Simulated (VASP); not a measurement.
# Nd: crystal structure

Nd, hexagonal, space group P6₃/mmc (No. 194), a = 3.567 Å and c = 11.472 Å. Cell and atoms were relaxed with LDA in VASP.

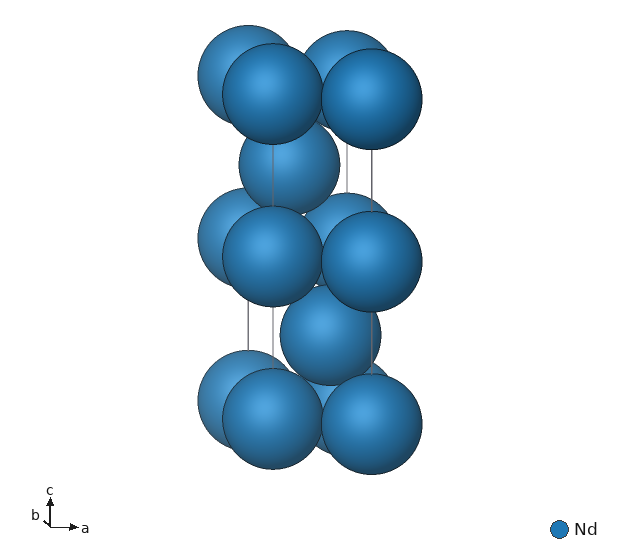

Balls are drawn so that nearest neighbours touch.

Of the 4 Nd atoms in the cell, 2 have twelve Nd neighbours, 3.53–3.57 Å away, at the corners of an anticuboctahedron. The other 2 have twelve Nd neighbours, 3.53–3.57 Å away, at the corners of a cuboctahedron.

The conventional cell holds 4 formula units in 126.4 Å³, which makes a density of 7.58 g/cm³.

Cost of the run (VASP, cell relaxation, LDA, spin-polarised, Nd, 4 atoms, k-mesh 12×12×4, cutoff 450 eV): 2.2 min of wall time on 8 MPI ranks of Intel Xeon 6975P-C (Granite Rapids), shared host.
